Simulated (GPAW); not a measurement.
# Local fields in the response of MgS

Niningerite (MgS), cubic, space group Fm3̄m (No. 225), with a = 5.203 Å. The run used PBE in GPAW, in the random-phase approximation with local fields, on a mesh of 12 × 12 × 12 k-points, with Lorentzian lines of 0.30 eV full width, widened afterwards by a Gaussian of 0.42 eV to dampen the ripples of the k-mesh.

An outer field makes the electrons answer unevenly within the cell, and that unevenness acts back on them. Leaving it out gives the dashed curve.

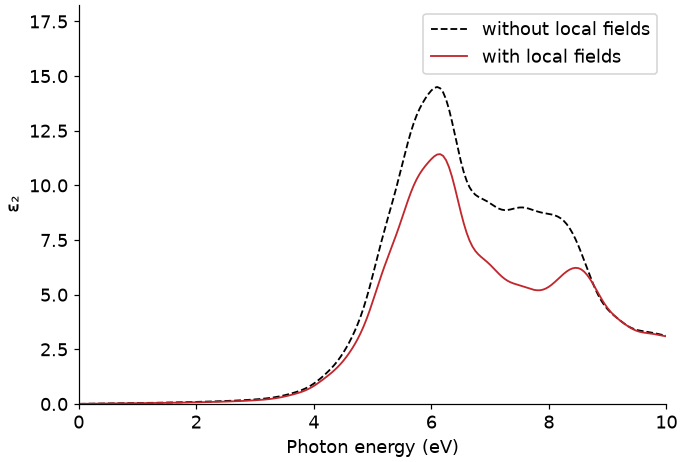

Local fields take the electrons' dielectric constant ε∞ from 5.85 to 5.01, a change of −14.4 %. Over the range shown they shrink the area under ε₂ by 23 %. The tallest peak of ε₂ stays near 6.2 eV while its height goes from 14.5 to 11.4.

Small bumps, above all near the onset, can be left over from the k-mesh. Excitons are missing, so measured absorption is stronger near its onset. The smallest gap of all, 2.79 eV on the mesh, is indirect; the weak absorption that sets in there needs phonons and is missing here. PBE as a rule gives too small gaps, so direct absorption probably starts at a higher energy in the real crystal.

Unless a measurement is named, the values are calculated.

Wall times in the study that this comes from, which may hold more runs than are used here (GPAW, PBE, MgS, 2 atoms, cutoff 500 eV), all on 1 thread of Arm Neoverse V1, shared host:

| run | k-mesh | local-field cutoff | wall time |
| --- | --- | --- | --- |
| SCF | 7×7×7 | – | 4.8 s |
| states at fixed density | 12×12×12 | – | 30 s |
| dielectric function | 12×12×12 | 50 eV | 6.9 s |

Each time is that of one step. Some steps read the files of earlier runs, which need not all be listed here.
